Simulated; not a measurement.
## CH₄AlBS: geometry relaxation

CH₄AlBS, computed with RKS PBE0-D4/def2-TZVP.

Figures and captions count atoms from 1; the log counts them from 0 in places.

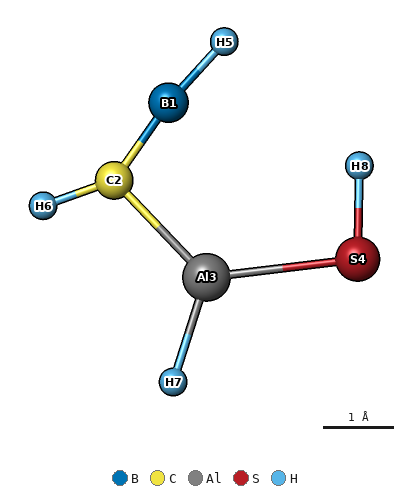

Figure 1. The structure as given in the input (ball-and-stick view, seen on its broad side; atoms are numbered from 1 in the order of the input). Sticks mark near contacts. Bond lengths as drawn: Al–C 1.95 Å, Al–H 1.59 Å, Al–S 2.21 Å, B–C 1.37 Å, B–H 1.20 Å, C–H 1.10 Å and H–S 1.36 Å.

**Input**
```yaml
crystal:
  periodic: [false, false, false]
  atoms:
    - {symbol: B, position_ang: [-0.690252, 1.187153, -0.694771]}
    - {symbol: C, position_ang: [0.103036, 1.302254, 0.418172]}
    - {symbol: Al, position_ang: [0.630478, -0.557161, 0.702312]}
    - {symbol: S, position_ang: [-0.007380, -2.315678, -0.474522]}
    - {symbol: H, position_ang: [-1.354278, 0.934211, -1.657168]}
    - {symbol: H, position_ang: [0.520173, 2.006583, 1.146727]}
    - {symbol: H, position_ang: [1.630076, -0.900245, 1.893615]}
    - {symbol: H, position_ang: [-0.831853, -1.657118, -1.334365]}
basis:
  gaussian: {orbitals: def2-TZVP}
hamiltonian: {xc: pbe0, dispersion: d4}
relax: {f_tol: 0.005, max_steps: 200}
```

Machine: 2 threads of Arm Neoverse V1, 95 GiB of memory available, shared host.

Launched with:
```bash
dft run in.yaml --threads 2 --pin off --events-out ev --progress --plain --max-ram 4352MiB
```

**Output**
```
Functional definition: PBE0
  name "PBE0"
  cite "Adamo & Barone, J. Chem. Phys. 110, 6158 (1999) doi:10.1063/1.478522"
  cite "Perdew, Burke & Ernzerhof, Phys. Rev. Lett. 77, 3865 (1996) doi:10.1103/PhysRevLett.77.3865"
  parent pbe
  parameter a = 0.25
  parameter kappa = 0.804
  parameter beta = 0.06672455060314922
  exchange = (1 - a)*pbe_x(kappa = kappa, mu = beta*pi^2/3) + a*exact_x
  correlation = pbe_c(beta = beta)
1075 factors; their error is unknown
mean field evaluation 1: about -19194.4102 eV, gradient 5.8e1 eV
mean field evaluation 2: about -19184.3355 eV, gradient 7.5e1 eV
mean field evaluation 4: about -19202.2328 eV, gradient 6.5e0 eV
mean field evaluation 8: about -19202.3872 eV, gradient 2.2e-1 eV
mean field evaluation 16: about -19202.3873 eV, gradient 1.7e-5 eV
mean field -19202.38725988 eV, -705.6747159548 hartree, gradient 1.7e-5 eV, S^2 0.000000; 0 other end points of the search recorded, 0 dependent functions left out
the calculation of the forces begins
reference -19202.38729283 eV, -705.6747171659 hartree; 22, 22 occupied and 138, 138 virtual orbitals, 1075 factors
relax step   1: F+E_penalty+E_count = -19202.54362249 eV  Δ(F+E_penalty+E_count) = +0.000e0 eV  max|allowed force component| = 4.294e-1 eV/Å  Δτ_max = 0.0000 Å  (29 SCF iters, accepted)
these checks for a lower state are left out or cut short: starts, cluster_reference, orbital_swaps, neighbouring_geometries, increment
1075 factors; their error is unknown
mean field -19202.41648973 eV, -705.6757901320 hartree, gradient 1.4e-5 eV, S^2 0.000000; 0 other end points of the search recorded, 0 dependent functions left out
the calculation of the forces begins
reference -19202.41652261 eV, -705.6757913404 hartree; 22, 22 occupied and 138, 138 virtual orbitals, 1075 factors
relax step   2: F+E_penalty+E_count = -19202.57360509 eV  Δ(F+E_penalty+E_count) = -2.998e-2 eV  max|allowed force component| = 1.525e-1 eV/Å  Δτ_max = 0.0486 Å  (32 SCF iters, accepted)
these checks for a lower state are left out or cut short: starts, cluster_reference, orbital_swaps, neighbouring_geometries, increment
1075 factors; their error is unknown
mean field -19202.41577806 eV, -705.6757639787 hartree, gradient 1.7e-5 eV, S^2 0.000000; 0 other end points of the search recorded, 0 dependent functions left out
the calculation of the forces begins
reference -19202.41581092 eV, -705.6757651862 hartree; 22, 22 occupied and 138, 138 virtual orbitals, 1075 factors
relax step   3: F+E_penalty+E_count = -19202.57315934 eV  Δ(F+E_penalty+E_count) = +4.457e-4 eV  max|allowed force component| = 2.147e-1 eV/Å  Δτ_max = 0.0588 Å  (31 SCF iters, rejected (line search))
these checks for a lower state are left out or cut short: starts, cluster_reference, orbital_swaps, neighbouring_geometries, increment
1075 factors; their error is unknown
mean field evaluation 32: about -19202.3825 eV, gradient 9.7e-1 eV
mean field -19202.41910108 eV, -705.6758860974 hartree, gradient 1.3e-5 eV, S^2 0.000000; 0 other end points of the search recorded, 0 dependent functions left out
the calculation of the forces begins
reference -19202.41913398 eV, -705.6758873065 hartree; 22, 22 occupied and 138, 138 virtual orbitals, 1075 factors
relax step   4: F+E_penalty+E_count = -19202.57635846 eV  Δ(F+E_penalty+E_count) = -2.753e-3 eV  max|allowed force component| = 4.429e-2 eV/Å  Δτ_max = 0.0183 Å  (33 SCF iters, accepted)
these checks for a lower state are left out or cut short: starts, cluster_reference, orbital_swaps, neighbouring_geometries, increment
1075 factors; their error is unknown
mean field -19202.41912806 eV, -705.6758870889 hartree, gradient 1.3e-5 eV, S^2 0.000000; 0 other end points of the search recorded, 0 dependent functions left out
the calculation of the forces begins
reference -19202.41916098 eV, -705.6758882989 hartree; 22, 22 occupied and 138, 138 virtual orbitals, 1075 factors
relax step   5: F+E_penalty+E_count = -19202.57641076 eV  Δ(F+E_penalty+E_count) = -5.230e-5 eV  max|allowed force component| = 1.680e-2 eV/Å  Δτ_max = 0.0073 Å  (32 SCF iters, accepted)
these checks for a lower state are left out or cut short: starts, cluster_reference, orbital_swaps, neighbouring_geometries, increment
1075 factors; their error is unknown
mean field -19202.41912637 eV, -705.6758870271 hartree, gradient 1.3e-5 eV, S^2 0.000000; 0 other end points of the search recorded, 0 dependent functions left out
the calculation of the forces begins
reference -19202.41915928 eV, -705.6758882365 hartree; 22, 22 occupied and 138, 138 virtual orbitals, 1075 factors
relax step   6: F+E_penalty+E_count = -19202.57644752 eV  Δ(F+E_penalty+E_count) = -3.676e-5 eV  max|allowed force component| = 4.561e-3 eV/Å  Δτ_max = 0.0067 Å  (32 SCF iters, accepted)
1075 factors; their error is unknown
mean field evaluation 64: about -19202.4191 eV, gradient 1.7e-2 eV
```

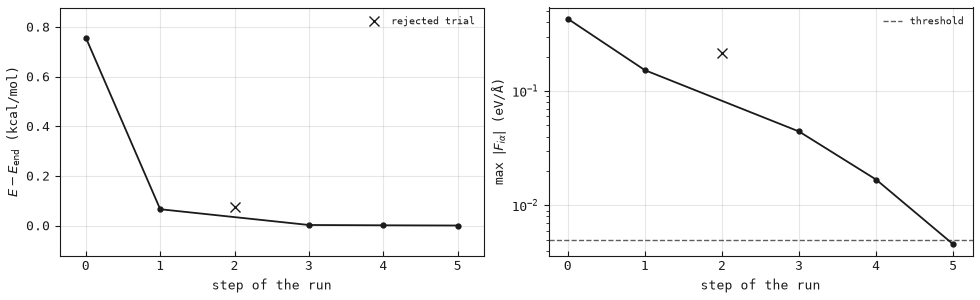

Figure 2. Progress of the relaxation, step by step (the first geometry is step 0 here and step 1 in the log).

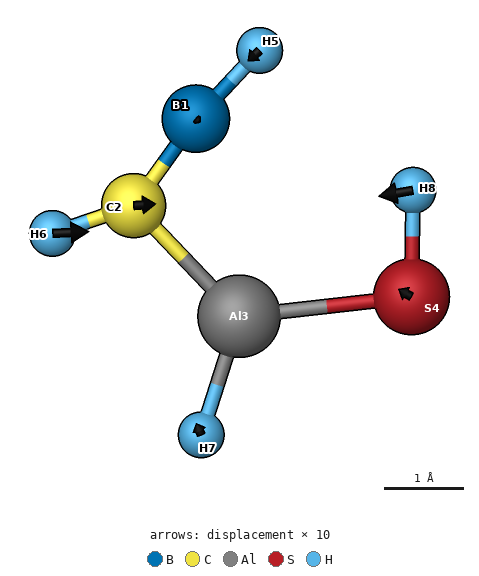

Figure 3. The starting structure with the displacements as black arrows, magnified 10 times (ball-and-stick view, seen on its broad side). The two geometries are laid on each other by the best rigid fit. H6 moves most after the best rigid fit: 0.048 Å. Largest moves by element: H 0.048 Å, C 0.030 Å, S 0.020 Å, B 0.008 Å, Al 0.003 Å. Among the contacts that change: B1–H5 1.196 → 1.175 Å, B1–C2 1.372 → 1.352 Å, S4–H8 1.361 → 1.343 Å, C2–H6 1.096 → 1.078 Å. The energy falls by 0.76 kcal/mol in 5 geometry steps. The largest force component goes from 0.43 to 0.0046 eV/Å. The line search rejected the trial step at point 2 (counted from 0) and went back. (Atoms are counted from 1 in the order of the input.)

```
mean field -19202.41912637 eV, -705.6758870271 hartree, gradient 2.8e-5 eV, S^2 0.000000; 1 other end points of the search recorded, 0 dependent functions left out
the calculation of the forces begins
reference -19202.41915928 eV, -705.6758882365 hartree; 22, 22 occupied and 138, 138 virtual orbitals, 1075 factors
Total energy: -19202.57648043 eV, -705.6816696818 hartree
Atom 0 at    -0.688907     1.179102    -0.693704 Å, force     0.003617    -0.000914     0.004561 eV/Å
Atom 1 at     0.091922     1.277331     0.406111 Å, force    -0.001792    -0.001132    -0.002521 eV/Å
Atom 2 at     0.632149    -0.559472     0.702663 Å, force    -0.000618     0.001526    -0.000718 eV/Å
Atom 3 at    -0.008969    -2.295593    -0.473341 Å, force     0.000104    -0.000799     0.000359 eV/Å
Atom 4 at    -1.339848     0.941163    -1.643092 Å, force    -0.000437     0.000236    -0.001195 eV/Å
Atom 5 at     0.508984     1.966959     1.122118 Å, force    -0.000468     0.001035     0.000299 eV/Å
Atom 6 at     1.623735    -0.886505     1.885792 Å, force    -0.000296    -0.000195    -0.001026 eV/Å
Atom 7 at    -0.819067    -1.622985    -1.306547 Å, force    -0.000110     0.000243     0.000241 eV/Å
Dipole moment:    -0.134614     0.318528    -0.104947 e Å
```

**Trajectory as extended XYZ (Å, eV, eV/Å), 6 frames, from step=1 to step=6**
```
8
Properties=species:S:1:pos:R:3:forces:R:3 step=1 energy=-19202.54362
B    -0.6903    1.1872   -0.6948    0.2960   0.0355   0.4232
C     0.1030    1.3023    0.4182   -0.3233   0.0228  -0.4192
Al    0.6305   -0.5572    0.7023    0.0298  -0.0002   0.0272
S    -0.0074   -2.3157   -0.4745   -0.2260   0.4087  -0.1842
H    -1.3543    0.9342   -1.6572    0.2977   0.0973   0.4200
H     0.5202    2.0066    1.1467   -0.2377  -0.4036  -0.4294
H     1.6301   -0.9002    1.8936   -0.1248   0.0431  -0.1445
H    -0.8319   -1.6571   -1.3344    0.2884  -0.2036   0.3069
8
Properties=species:S:1:pos:R:3:forces:R:3 step=2 energy=-19202.57361
B    -0.6929    1.1756   -0.6894    0.0560   0.0019   0.0681
C     0.0876    1.2851    0.4143   -0.0182  -0.0065  -0.0903
Al    0.6291   -0.5596    0.7045   -0.0090   0.0293   0.0076
S    -0.0087   -2.2989   -0.4748   -0.1082   0.1525  -0.0984
H    -1.3440    0.9262   -1.6420    0.0654   0.0284   0.1114
H     0.5227    1.9851    1.1162   -0.0811  -0.1182  -0.0921
H     1.6197   -0.8976    1.8878   -0.0134   0.0191  -0.0179
H    -0.8134   -1.6159   -1.3165    0.1085  -0.1065   0.1117
8
Properties=species:S:1:pos:R:3:forces:R:3 step=3 energy=-19202.57316 accepted=F
B    -0.6743    1.1773   -0.6999   -0.0625  -0.0148  -0.0521
C     0.1142    1.2817    0.3912    0.0234   0.0543   0.2147
Al    0.6415   -0.5578    0.6981   -0.0099   0.0538  -0.0319
S    -0.0111   -2.2882   -0.4769   -0.0051  -0.0437  -0.0163
H    -1.3316    0.9321   -1.6407   -0.0056   0.0019  -0.0598
H     0.4746    1.9669    1.1447    0.0315  -0.0491  -0.0910
H     1.6290   -0.8859    1.8817    0.0110  -0.0141   0.0189
H    -0.8422   -1.6262   -1.2983    0.0173   0.0116   0.0174
8
Properties=species:S:1:pos:R:3:forces:R:3 step=4 energy=-19202.57636
B    -0.6905    1.1780   -0.6921    0.0291   0.0092   0.0431
C     0.0939    1.2788    0.4057   -0.0306   0.0075  -0.0417
Al    0.6309   -0.5568    0.7037    0.0037  -0.0443  -0.0050
S    -0.0106   -2.2948   -0.4716    0.0046   0.0121   0.0069
H    -1.3440    0.9379   -1.6384   -0.0098  -0.0027  -0.0147
H     0.5128    1.9699    1.1187    0.0043   0.0105   0.0089
H     1.6202   -0.8904    1.8867    0.0014   0.0066   0.0040
H    -0.8127   -1.6226   -1.3127   -0.0028   0.0011  -0.0014
8
Properties=species:S:1:pos:R:3:forces:R:3 step=5 energy=-19202.57641
B    -0.6903    1.1827   -0.6928   -0.0035  -0.0168  -0.0085
C     0.0931    1.2774    0.4054    0.0020   0.0105   0.0049
Al    0.6312   -0.5595    0.7026   -0.0017  -0.0031  -0.0036
S    -0.0081   -2.2979   -0.4712   -0.0010   0.0038  -0.0005
H    -1.3432    0.9446   -1.6410    0.0008   0.0058   0.0019
H     0.5113    1.9677    1.1202    0.0006  -0.0020   0.0012
H     1.6212   -0.8876    1.8862    0.0034   0.0005   0.0044
H    -0.8150   -1.6275   -1.3093   -0.0006   0.0013   0.0002
8
Properties=species:S:1:pos:R:3:forces:R:3 step=6 energy=-19202.57645
B    -0.6889    1.1791   -0.6937    0.0036  -0.0009   0.0046
C     0.0919    1.2773    0.4061   -0.0018  -0.0011  -0.0025
Al    0.6321   -0.5595    0.7027   -0.0006   0.0015  -0.0007
S    -0.0090   -2.2956   -0.4733    0.0001  -0.0008   0.0004
H    -1.3398    0.9412   -1.6431   -0.0004   0.0002  -0.0012
H     0.5090    1.9670    1.1221   -0.0005   0.0010   0.0003
H     1.6237   -0.8865    1.8858   -0.0003  -0.0002  -0.0010
H    -0.8191   -1.6230   -1.3065   -0.0001   0.0002   0.0002
```

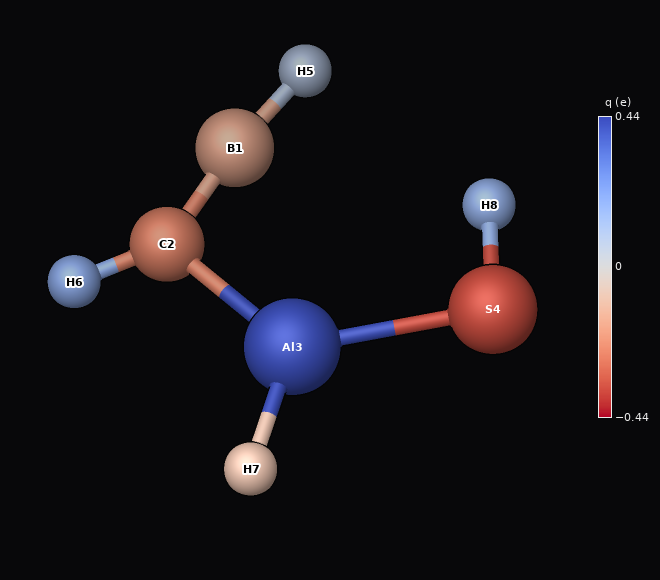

Figure 4. Mulliken charges, as the colour of each atom (ball-and-stick view, seen at a tilt; atoms are numbered from 1 in the order of the input). By element: B −0.16, C −0.25, Al +0.42, S −0.35 and H −0.09 to +0.18 e.

**Summary**

```csv
quantity,value
outcome,converged
total energy,−19202.5765 eV
mean-field energy,−19202.4192 eV
dispersion energy,−0.1573 eV
SCF solution under orbital rotations,stable
largest force (length of the vector) at the end,0.006 eV/Å
dipole moment,1.74 D
wall time,28 s (CPU time 53 s)
peak memory,0.34 GiB
```
